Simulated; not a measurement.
## Geometry relaxation of K₈H₂Cl₈O (part 1 of 4)

- system: K₈H₂Cl₈O (slab, 19 atoms in the cell)
- method: DFT PBE+D3(BJ), scalar-relativistic, plane waves, PAW, no spin polarisation

The structure derives from an entry of the Crystallography Open Database. The input holds or restrains some coordinates. Forces given for the steps count only the free coordinates. It belongs to a series of runs on one base structure; here: 1 H2O a cell, upright, over a bridge K-K site. Figures and captions count atoms from 1; the log counts them from 0 in places.

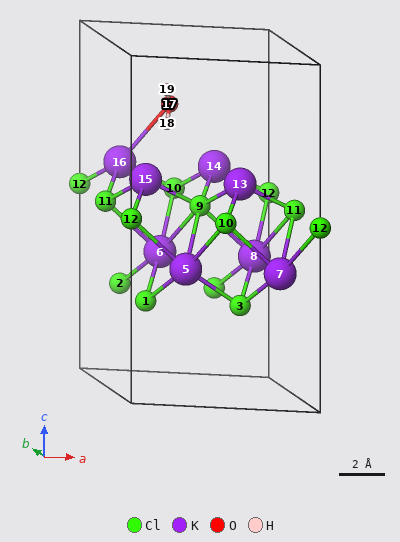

Fig. 1: The starting structure (ball-and-stick view of the cell of the calculation, with the vacuum cut short, seen slightly off an axis; atoms are numbered from 1 in the order of the input). An atom can appear more than once, as a periodic image.

### Input
```yaml
crystal:
  lattice:
    - [8.8578477453, 0.0, 0.0]
    - [-4.4289238726, 7.6711211703, 0.0]
    - [0.0, 0.0, 24.9904017988]
  atoms:
    - { symbol: Cl, position: [0.1666666667, 0.3333333333, 0.3201229042] }
    - { symbol: Cl, position: [0.1666666667, 0.8333333333, 0.3201229042] }
    - { symbol: Cl, position: [0.6666666667, 0.3333333333, 0.3201229042] }
    - { symbol: Cl, position: [0.6666666667, 0.8333333333, 0.3201229042] }
    - { symbol: K, position: [0.3333333333, 0.1666666667, 0.392474706] }
    - { symbol: K, position: [0.3333333333, 0.6666666667, 0.392474706] }
    - { symbol: K, position: [0.8333333333, 0.1666666667, 0.392474706] }
    - { symbol: K, position: [0.8333333333, 0.6666666667, 0.392474706] }
    - { symbol: Cl, position: [0.5, 0.5, 0.4907335078] }
    - { symbol: Cl, position: [0.5, 0.0, 0.4907335078] }
    - { symbol: Cl, position: [0.0, 0.5, 0.4907335078] }
    - { symbol: Cl, position: [0.0, 0.0, 0.4907335078] }
    - { symbol: K, position: [0.6666666667, 0.3333333333, 0.5446009656] }
    - { symbol: K, position: [0.6666666667, 0.8333333333, 0.5446009656] }
    - { symbol: K, position: [0.1666666667, 0.3333333333, 0.5446009656] }
    - { symbol: K, position: [0.1666666667, 0.8333333333, 0.5446009656] }
    - { symbol: O, position: [0.452292686, 0.9122284334, 0.6511618773] }
    - { symbol: H, position: [0.4166666667, 0.8333333333, 0.6198298481] }
    - { symbol: H, position: [0.4166666667, 0.8333333333, 0.6824979081] }
basis:
  ecutwfc: 420
kpoints:
  mp_grid: { grid: [2, 2, 1] }
hamiltonian:
  xc: pbe
  dispersion: d3bj
scf:
  occupations: { method: gaussian, width: 0.05 }
output:
  forces: true
  eigenvalues: true
  write_density: true
  write_potential: true
  elf: true
  volumetric_format: npy
relax:
  adjacent_minimum: "off"
  f_tol: 0.04
  max_steps: 100
  constraints: [{ sites: [0, 1, 2, 3, 4, 5, 6, 7] }]
efield:
  axis: 3
  dipole_correction: true
  ramp_width: 0.04
```

Run on 4 threads of Arm Neoverse V1, 24 GiB of memory available, shared host.

Launched with:
```bash
dft run input.yaml --threads 4 --pin off --max-ram 10240MiB --backend cpu --events-out ev --progress --plain --runs-dir out
```

### Output
```
Engine: dft, aarch64-unknown-linux-gnu
Pseudopotentials: kind: paw
Pseudopotential: Cl, paw, valence charge 7, recommended cutoff 420 eV (normal), Cl.paw
Pseudopotential: K, paw, valence charge 9, recommended cutoff 420 eV (normal), K.paw
Pseudopotential: O, paw, valence charge 6, recommended cutoff 420 eV (normal), O.paw
Pseudopotential: H, paw, valence charge 1, recommended cutoff 420 eV (normal), H.paw
Functional definition: PBE
  parameter kappa = 0.804
  parameter beta = 0.06672455060314922
  exchange = pbe_x(kappa = kappa, mu = beta*pi^2/3)
  correlation = pbe_c(beta = beta)
Crystal: 19 atoms, lattice volume = 1698.088 Å³
Basis set: ecut = 420 eV, 33173 PW (Γ), exchange–correlation on 120×120×360 points (8 copies of the dense FFT grid, shifted against one another)
Bands: 87, of which v1, the nominal top of the filled ones, is band 68 counted from 1 (67 counted from 0)
Symmetry: 1 space group operations
Space group: P1 (ITA 1), of the structure as read, at distance tolerance 1.2e-4 Å
k-points: 4
Non-local potential: Cl, projectors of the file, l = 0: 2, l = 1: 2, l = 2: 2
Non-local potential: K, projectors of the file, l = 0: 3, l = 1: 2, l = 2: 2
Non-local potential: O, projectors of the file, l = 0: 2, l = 1: 2, l = 2: 1
Non-local potential: H, projectors of the file, l = 0: 2, l = 1: 1
PAW form: soft (Blöchl's): semilocal exchange-correlation on the pseudo side does not see the compensation charge
PAW one-centre angular grid: Cl, 110 points (default); XC on 64 Gauss nodes
PAW one-centre angular grid: K, 110 points (default); XC on 64 Gauss nodes
PAW one-centre angular grid: O, 110 points (default); XC on 64 Gauss nodes
PAW one-centre angular grid: H, 110 points (default); XC on 64 Gauss nodes
Initial density: superposition of atomic densities (neutral atoms: chi_scale 0, normalization atom), corrected by the library's trained network
Initial wavefunctions: pseudopotential atomic-orbital guess
Functional: x = pbe(κ = 0.804, μ = 0.2195149727645171), c = pbe(β = 0.06672455060314922)
SCF iter   1: F=—  HF=-21562.561962 eV  |F-HF|=—  |Δ(HF+E_count)|=         —  Δρ=4.25e-3  dr2=4.78e0  ethr=1.77e-3  p=2.013 e·Å  D=2.15e-1 V/Å  ΔV_dip=-5.36 eV  dr2_dipole=2.33e0  V_vac-E_F(+/−)=3.10/8.46 eV  ⟨swp⟩=11.0  Hψ=2044  notcnv=0  defer=29
efield: sawtooth ramp at fractional position 0.9813 (placed from the atoms, in the widest stretch of the axis that holds none; the zero of the levels goes with the place), width 0.0400; the density the first Hamiltonian is built on has a dipole p = 2.013 e·Å; the dipole correction subtracts the counter field D = 2.15e-1 V/Å, which shifts the + side's vacuum level by -5.36 eV against the − side's; the planar-averaged density in the ramp window peaks in size at 2.2e-6 e/Å³
preconditioner: auto → Resta (q_TF=auto, 1.791 Å⁻¹)  ε∞=1.7  [insulator: Δε(μ)=0.344 eV  Ē_g=11.570 eV  σ=0.050 eV  W_gap=1.00  n_scr=176 (ndim 8)  ℏωp=9.5 eV  f_vac=0.608  D(μ)=0.00/eV (n_scr^D=0)  ε∞_Penn≈1.7  vacuum switching on, ρ_ref=9.7e-3 e/Å³]
SCF iter   2: F=—  HF=-21607.358336 eV  |F-HF|=—  |Δ(HF+E_count)|=    4.48e1  Δρ=8.96e-2  dr2=2.95e3  ethr=1.77e-3  p=4.321 e·Å  D=4.60e-1 V/Å  ΔV_dip=-11.51 eV  dr2_dipole=2.44e3  V_vac-E_F(+/−)=-2.09/9.41 eV  ⟨swp⟩=6.5  Hψ=870  notcnv=0  defer=32  recentre
preconditioner: auto → LDOS  [metal: Δε(μ)=0.025 eV  Ē_g=8.029 eV  σ=0.050 eV  W_gap=0.28  n_scr=176 (ndim 8)  ℏωp=8.3 eV  f_vac=0.628  D(μ)=12.56/eV (n_scr^D=50)  β→1.0]
SCF iter   3: F=—  HF=-21562.492824 eV  |F-HF|=—  |Δ(HF+E_count)|=    4.49e1  Δρ=3.80e-3  dr2=4.50e0  ethr=1.77e-3  p=2.028 e·Å  D=2.16e-1 V/Å  ΔV_dip=-5.40 eV  dr2_dipole=2.25e0  V_vac-E_F(+/−)=3.07/8.47 eV  ⟨swp⟩=4.5  Hψ=715  notcnv=0  defer=42
SCF iter   4: F=—  HF=-21562.350309 eV  |F-HF|=—  |Δ(HF+E_count)|=   1.43e-1  Δρ=3.66e-3  dr2=3.77e0  ethr=1.77e-3  p=2.015 e·Å  D=2.15e-1 V/Å  ΔV_dip=-5.37 eV  dr2_dipole=1.97e0  V_vac-E_F(+/−)=3.18/8.55 eV  ⟨swp⟩=1.2  Hψ=405  notcnv=0  defer=42
SCF iter   5: F=—  HF=-21562.193474 eV  |F-HF|=—  |Δ(HF+E_count)|=   1.57e-1  Δρ=1.39e-3  dr2=5.86e-1  ethr=1.77e-3  p=2.084 e·Å  D=2.22e-1 V/Å  ΔV_dip=-5.55 eV  dr2_dipole=3.65e-1  V_vac-E_F(+/−)=3.02/8.57 eV  ⟨swp⟩=1.0  Hψ=375  notcnv=0  defer=44
SCF iter   6: F=—  HF=-21562.127594 eV  |F-HF|=—  |Δ(HF+E_count)|=   6.59e-2  Δρ=8.79e-4  dr2=2.96e-1  ethr=4.31e-4  p=2.186 e·Å  D=2.33e-1 V/Å  ΔV_dip=-5.82 eV  dr2_dipole=2.05e-1  V_vac-E_F(+/−)=2.71/8.53 eV  ⟨swp⟩=2.5  Hψ=347  notcnv=0  defer=53
SCF iter   7: F=—  HF=-21562.145194 eV  |F-HF|=—  |Δ(HF+E_count)|=   1.76e-2  Δρ=4.04e-3  dr2=3.48e0  ethr=2.18e-4  p=2.220 e·Å  D=2.37e-1 V/Å  ΔV_dip=-5.91 eV  dr2_dipole=1.37e0  V_vac-E_F(+/−)=2.64/8.55 eV  ⟨swp⟩=2.8  Hψ=452  notcnv=0  defer=51  recentre
SCF iter   8: F=—  HF=-21562.202157 eV  |F-HF|=—  |Δ(HF+E_count)|=   5.70e-2  Δρ=1.55e-3  dr2=6.69e-1  ethr=2.18e-4  p=2.161 e·Å  D=2.30e-1 V/Å  ΔV_dip=-5.75 eV  dr2_dipole=3.78e-1  V_vac-E_F(+/−)=2.78/8.54 eV  ⟨swp⟩=2.2  Hψ=397  notcnv=0  defer=51
SCF iter   9: F=—  HF=-21562.146655 eV  |F-HF|=—  |Δ(HF+E_count)|=   5.55e-2  Δρ=1.29e-3  dr2=5.41e-1  ethr=2.18e-4  p=2.212 e·Å  D=2.36e-1 V/Å  ΔV_dip=-5.89 eV  dr2_dipole=3.25e-1  V_vac-E_F(+/−)=2.63/8.52 eV  ⟨swp⟩=2.0  Hψ=405  notcnv=0  defer=53
SCF iter  10: F=—  HF=-21562.177235 eV  |F-HF|=—  |Δ(HF+E_count)|=   3.06e-2  Δρ=1.74e-3  dr2=6.57e-1  ethr=2.18e-4  p=2.295 e·Å  D=2.45e-1 V/Å  ΔV_dip=-6.11 eV  dr2_dipole=3.21e-1  V_vac-E_F(+/−)=2.42/8.53 eV  ⟨swp⟩=2.2  Hψ=454  notcnv=0  defer=53
SCF iter  11: F=—  HF=-21562.142947 eV  |F-HF|=—  |Δ(HF+E_count)|=   3.43e-2  Δρ=1.51e-3  dr2=5.90e-1  ethr=2.18e-4  p=2.355 e·Å  D=2.51e-1 V/Å  ΔV_dip=-6.27 eV  dr2_dipole=2.84e-1  V_vac-E_F(+/−)=2.26/8.53 eV  ⟨swp⟩=2.5  Hψ=403  notcnv=0  defer=51
SCF iter  12: F=—  HF=-21562.119656 eV  |F-HF|=—  |Δ(HF+E_count)|=   2.33e-2  Δρ=7.23e-4  dr2=1.20e-1  ethr=2.18e-4  p=2.397 e·Å  D=2.55e-1 V/Å  ΔV_dip=-6.38 eV  dr2_dipole=5.60e-2  V_vac-E_F(+/−)=2.15/8.54 eV  ⟨swp⟩=1.0  Hψ=324  notcnv=0  defer=51
SCF iter  13: F=—  HF=-21562.123337 eV  |F-HF|=—  |Δ(HF+E_count)|=   3.68e-3  Δρ=1.55e-3  dr2=6.10e-1  ethr=8.83e-5  p=2.421 e·Å  D=2.58e-1 V/Å  ΔV_dip=-6.45 eV  dr2_dipole=2.99e-1  V_vac-E_F(+/−)=2.11/8.55 eV  ⟨swp⟩=2.0  Hψ=336  notcnv=0  defer=51  recentre
SCF iter  14: F=—  HF=-21562.133668 eV  |F-HF|=—  |Δ(HF+E_count)|=   1.03e-2  Δρ=1.49e-3  dr2=5.43e-1  ethr=8.83e-5  p=2.364 e·Å  D=2.52e-1 V/Å  ΔV_dip=-6.30 eV  dr2_dipole=2.62e-1  V_vac-E_F(+/−)=2.24/8.53 eV  ⟨swp⟩=2.0  Hψ=339  notcnv=0  defer=51
SCF iter  15: F=—  HF=-21562.118277 eV  |F-HF|=—  |Δ(HF+E_count)|=   1.54e-2  Δρ=3.13e-4  dr2=2.31e-2  ethr=8.83e-5  p=2.401 e·Å  D=2.56e-1 V/Å  ΔV_dip=-6.39 eV  dr2_dipole=1.11e-2  V_vac-E_F(+/−)=2.15/8.55 eV  ⟨swp⟩=1.0  Hψ=404  notcnv=0  defer=51
SCF iter  16: F=—  HF=-21562.118913 eV  |F-HF|=—  |Δ(HF+E_count)|=   6.37e-4  Δρ=4.64e-4  dr2=5.88e-2  ethr=1.70e-5  p=2.403 e·Å  D=2.56e-1 V/Å  ΔV_dip=-6.40 eV  dr2_dipole=2.87e-2  V_vac-E_F(+/−)=2.15/8.55 eV  ⟨swp⟩=1.8  Hψ=302  notcnv=0  defer=51
SCF iter  17: F=—  HF=-21562.118639 eV  |F-HF|=—  |Δ(HF+E_count)|=   2.75e-4  Δρ=3.12e-4  dr2=2.40e-2  ethr=1.70e-5  p=2.392 e·Å  D=2.55e-1 V/Å  ΔV_dip=-6.37 eV  dr2_dipole=1.16e-2  V_vac-E_F(+/−)=2.17/8.54 eV  ⟨swp⟩=1.0  Hψ=297  notcnv=0  defer=51
SCF iter  18: F=—  HF=-21562.118407 eV  |F-HF|=—  |Δ(HF+E_count)|=   2.32e-4  Δρ=1.13e-4  dr2=2.72e-3  ethr=1.70e-5  p=2.395 e·Å  D=2.55e-1 V/Å  ΔV_dip=-6.38 eV  dr2_dipole=1.28e-3  V_vac-E_F(+/−)=2.16/8.54 eV  ⟨swp⟩=1.0  Hψ=307  notcnv=0  defer=51
SCF iter  19: F=—  HF=-21562.118361 eV  |F-HF|=—  |Δ(HF+E_count)|=   4.64e-5  Δρ=5.53e-5  dr2=6.77e-4  ethr=2.00e-6  p=2.396 e·Å  D=2.55e-1 V/Å  ΔV_dip=-6.38 eV  dr2_dipole=3.02e-4  V_vac-E_F(+/−)=2.16/8.54 eV  ⟨swp⟩=2.0  Hψ=418  notcnv=0  defer=51
SCF iter  20: F=—  HF=-21562.118369 eV  |F-HF|=—  |Δ(HF+E_count)|=   7.86e-6  Δρ=6.17e-5  dr2=9.66e-4  ethr=4.98e-7  p=2.397 e·Å  D=2.55e-1 V/Å  ΔV_dip=-6.38 eV  dr2_dipole=4.36e-4  V_vac-E_F(+/−)=2.16/8.54 eV  ⟨swp⟩=1.5  Hψ=329  notcnv=0  defer=51
SCF iter  21: F=—  HF=-21562.118386 eV  |F-HF|=—  |Δ(HF+E_count)|=   1.74e-5  Δρ=9.31e-5  dr2=2.24e-3  ethr=4.98e-7  p=2.396 e·Å  D=2.55e-1 V/Å  ΔV_dip=-6.38 eV  dr2_dipole=1.04e-3  V_vac-E_F(+/−)=2.16/8.54 eV  ⟨swp⟩=1.0  Hψ=297  notcnv=0  defer=51  recentre
SCF iter  22: F=-21562.118341 eV  HF=-21562.118362 eV  |F-HF|=2.13e-5  |Δ(HF+E_count)|=   2.41e-5  Δρ=1.91e-5  dr2=2.03e-5  ethr=2.94e-8  p=2.397 e·Å  D=2.55e-1 V/Å  ΔV_dip=-6.38 eV  dr2_dipole=9.93e-6  V_vac-E_F(+/−)=2.16/8.54 eV  ⟨swp⟩=27.2  Hψ=3873  notcnv=0
SCF 1 converged in 22 iterations: F = -21562.118341 eV  dr2 = 2.03e-5
  greatest PAW one-centre occupation: 0.988 electrons in one spin orbital (limit 2), on the K atom at site 13 (counted from 0), in its partial waves of l = 0
relax step   1: F+E_penalty+E_count = -21562.11834073 eV  Δ(F+E_penalty+E_count) = +0.000e0 eV  max|allowed force component| = 5.734e-1 eV/Å  Δτ_max = 0.0000 Å  (22 SCF iters, dr2 threshold 4.00e-5 eV, accepted)
Initial density: handed on by an earlier stage of this run
Initial wavefunctions: those handed on with the density
iter 1 solved again at ethr=8.14e-4 eV; its pass at ethr=3.10e-3 eV (dr2=1.11e0 eV) is discarded
```

The PBE+D3(BJ) relaxation behind this (19 atoms in its input) took 4.5 min of wall time on 4 threads of Arm Neoverse V1. The machine was shared, and the program was a development build.
